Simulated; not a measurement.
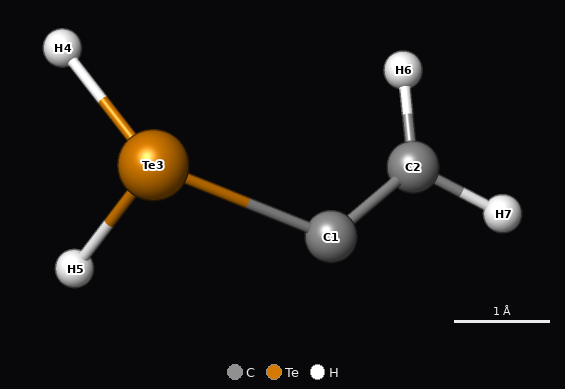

**Figure 1.** The structure (ball-and-stick view, seen at a tilt; atoms are numbered from 1 in the order of the input).

# Run report: C$_{2}$H$_{4}$Te, single-point calculation

System: C$_{2}$H$_{4}$Te.
Method: RHF-CCSD(T), frozen core/def2-TZVPP.

The geometry comes from this level: PBE0-D4/def2-TZVP.

The input:
```yaml
crystal:
  periodic: [false, false, false]
  atoms:
    - {symbol: C, position_ang: [0.804911, -0.219627, -0.404831]}
    - {symbol: C, position_ang: [1.119670, 0.274224, 0.781365]}
    - {symbol: Te, position_ang: [-1.159923, -0.894583, -0.913855]}
    - {symbol: H, position_ang: [-2.647354, -0.300688, -0.285678]}
    - {symbol: H, position_ang: [-1.283610, 0.257869, -2.096106]}
    - {symbol: H, position_ang: [0.471272, 0.475776, 1.628453]}
    - {symbol: H, position_ang: [2.172100, 0.522955, 0.926291]}
basis:
  gaussian: {orbitals: def2-TZVPP}
correlation: {method: ccsd_t}
```

Command:
```bash
dft run in.yaml --threads 2 --pin off --events-out ev --progress --plain --max-ram 4352MiB
```

Output:
```
Functional definition: HF
  name "HF"
  cite "Fock, Z. Phys. 61, 126 (1930) doi:10.1007/BF01340294"
  parent pbe
  exchange = exact_x
  correlation = 0
1161 factors; integrals over basis functions are off by at most 8.8e-4 eV
mean field evaluation 1: about -9381.9763 eV, gradient 3.3e1 eV
mean field evaluation 2: about -9382.1894 eV, gradient 3.3e1 eV
mean field evaluation 4: about -9385.8930 eV, gradient 4.3e0 eV
mean field evaluation 8: about -9385.9842 eV, gradient 5.3e-1 eV
mean field evaluation 16: about -9385.9871 eV, gradient 2.4e-6 eV
mean field evaluation 32: about -9368.8351 eV, gradient 4.4e1 eV
mean field -9385.98706427 eV, -344.9286625614 hartree, gradient 2.5e-6 eV, S^2 0.000000; 1 other end points of the search recorded, 0 dependent functions left out; unrestricted orbitals would lower it
6 core orbitals not correlated: weight in the atoms' cores, before any rotation towards them, 1.000 or more for the frozen orbitals, at most 0.000 for the correlated occupied ones
reference -9385.98706427 eV, -344.9286625614 hartree; 14, 14 occupied and 148, 148 virtual orbitals, 1161 factors
second order -21.82973544 eV of doubles, -0.00000000 eV of singles
cycle   1  -21.14794142 eV  change    6.8e-1 eV  update   1.2e-1
cycle   2  -21.76315951 eV  change   -6.2e-1 eV  update   3.8e-2
cycle   3  -21.88777609 eV  change   -1.2e-1 eV  update   2.1e-2
cycle   4  -21.86611953 eV  change    2.2e-2 eV  update   6.7e-3
cycle   5  -21.86730270 eV  change   -1.2e-3 eV  update   3.9e-3
cycle   6  -21.87078855 eV  change   -3.5e-3 eV  update   1.5e-3
cycle   7  -21.87016711 eV  change    6.2e-4 eV  update   7.7e-4
cycle   8  -21.86990032 eV  change    2.7e-4 eV  update   2.5e-4
cycle   9  -21.87010938 eV  change   -2.1e-4 eV  update   1.1e-4
cycle  10  -21.87004823 eV  change    6.1e-5 eV  update   4.4e-5
cycle  11  -21.87006502 eV  change   -1.7e-5 eV  update   2.4e-5
cycle  12  -21.87008334 eV  change   -1.8e-5 eV  update   8.2e-6
```

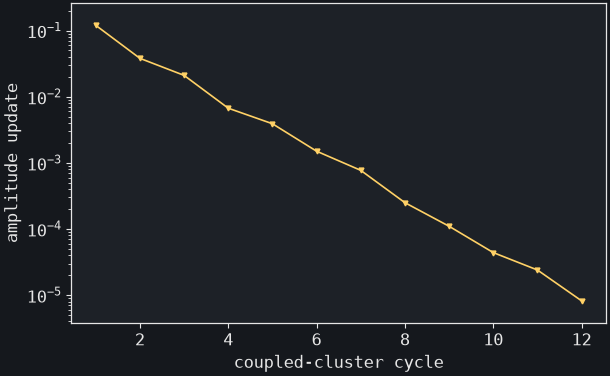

**Figure 2.** Convergence of the coupled-cluster equations: amplitude update against the coupled-cluster cycle. The residual falls at every step.

```
perturbative correction -0.85055793 eV, -0.0312574273 hartree
Total energy: -9408.70770554 eV, -345.7636307276 hartree
```

Key numbers:

- outcome: converged
- total energy: −9408.7077 eV
- mean-field energy: −9385.9871 eV
- CCSD correlation: −21.8701 eV
- (T) correction: −0.8506 eV
- T1 diagnostic: 0.016
- SCF solution under orbital rotations: stable within restricted orbitals
- hardware: 2 threads of Arm Neoverse V1, 23 GiB of memory available, shared host
- wall time: 57 s (CPU time 1.9 min)
- peak memory: 1.6 GiB
